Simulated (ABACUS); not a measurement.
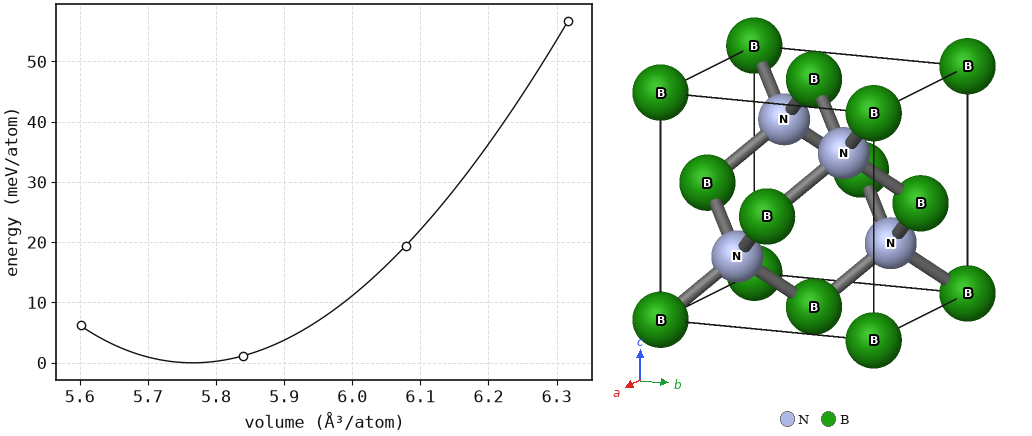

The picture above shows the energy against volume for BN, space group F-43m (No. 216). The conventional cell is drawn beside the plot.

Structure:
```yaml
crystal:
  lattice:
    - [0.00000, 1.81300, 1.81300]
    - [1.81300, 0.00000, 1.81300]
    - [1.81300, 1.81300, 0.00000]
  atoms:
    - { symbol: N, position: [0.25000, 0.25000, 0.25000] }
    - { symbol: B, position: [0.00000, 0.00000, 0.00000] }
```

Computed with ABACUS 3.10.1: DFT in plane waves or numerical atomic orbitals with pseudopotentials, no spin polarisation; energies at scaled volumes of the given cell, shape and fractions fixed, counted from the fit's minimum, third-order Birch-Murnaghan fit. Level: LDA.

- k mesh: 12×12×12
- occupations: Fermi–Dirac
- smearing width: 0.05 eV
- potentials: PseudoDojo NC SR 0.4.1 LDA stringent
- wave cutoff: 1361 eV
- density cutoff: 5442 eV
- program settings: basis DZP

From this curve and the settings, what does the calculation give for the pressure at the same points?

The pressure falls from 12.18 GPa at volume 5.6017 Å³/atom to −30.72 GPa at 6.3168 Å³/atom, and changes sign near 5.77 Å³/atom.

| volume (Å³/atom) | pressure (GPa) |
| --- | --- |
| 5.6017 | 12.18 |
| 5.8401 | −4.97 |
| 6.0785 | −19.09 |
| 6.3168 | −30.72 |

Keep in mind: home made orbitals.

Timing: 4 of the runs behind this (LDA equation of state; inputs of 2 atoms) took 8.1 to 11 s of wall time each, on 4 MPI ranks of Intel Xeon Platinum 8259CL (Skylake/Cascade Lake). The hosts were shared, so the times are rough.
